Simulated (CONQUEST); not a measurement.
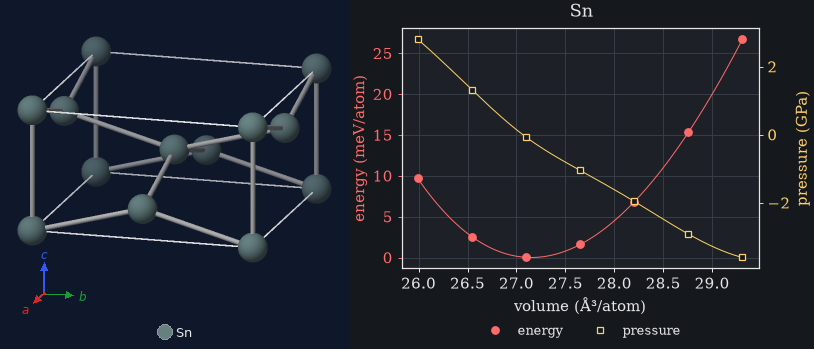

The picture above shows the energy and pressure against volume for Sn, space group I4_1/amd (No. 141). The conventional cell is drawn beside the plot.

Structure:
```cif
data_structure
_symmetry_space_group_name_H-M 'P 1'
_symmetry_Int_Tables_number 1
_cell_length_a 3.1986
_cell_length_b 5.8803
_cell_length_c 5.8803
_cell_angle_alpha 90.000
_cell_angle_beta 90.000
_cell_angle_gamma 90.000
_cell_volume 110.60
loop_
_atom_site_label
_atom_site_type_symbol
_atom_site_fract_x
_atom_site_fract_y
_atom_site_fract_z
_atom_site_occupancy
Sn1 Sn 0.00000 0.00000 0.00000 1
Sn2 Sn 0.50000 0.50000 0.50000 1
Sn3 Sn 0.25000 0.00000 0.50000 1
Sn4 Sn 0.75000 0.50000 0.00000 1
```

Method: DFT in numerical atomic orbitals with pseudopotentials, no spin polarisation; energies at scaled volumes of the given cell, shape and fractions fixed, counted from the fit's minimum, third-order Birch-Murnaghan fit (CONQUEST 1.3). Level: PBEsol.

k mesh 8×5×5; occupations Fermi–Dirac; smearing width 0.05 eV; potentials PseudoDojo NC PBEsol; program settings basis DZP, grid points 32,60,60.

Give the fitted equation-of-state parameters.

A third-order Birch–Murnaghan fit gives V0 = 27.15 Å³/atom, B0 = 57.6 GPa and B′ = 4.6.

How does the pressure vary with volume?

It falls from 2.80 GPa at volume 25.99 Å³/atom to −3.61 GPa at 29.31 Å³/atom, and changes sign near 27.07 Å³/atom.

Keep in mind: shape and atomic fractions are frozen while scaling, which makes layered, chain and framework solids too stiff.

The computed values:

| volume (Å³/atom) | energy (meV/atom) | pressure (GPa) |
| --- | --- | --- |
| 25.99 | 9.70 | 2.80 |
| 26.54 | 2.54 | 1.32 |
| 27.10 | 0.01 | −0.07 |
| 27.65 | 1.65 | −1.05 |
| 28.20 | 6.75 | −1.96 |
| 28.76 | 15.33 | −2.92 |
| 29.31 | 26.70 | −3.61 |

A run of the PBEsol equation of state behind this took 5.1 min (wall time) on one thread of Intel Xeon Platinum 8488C (Sapphire Rapids). The host was shared with other jobs, which can slow a run.
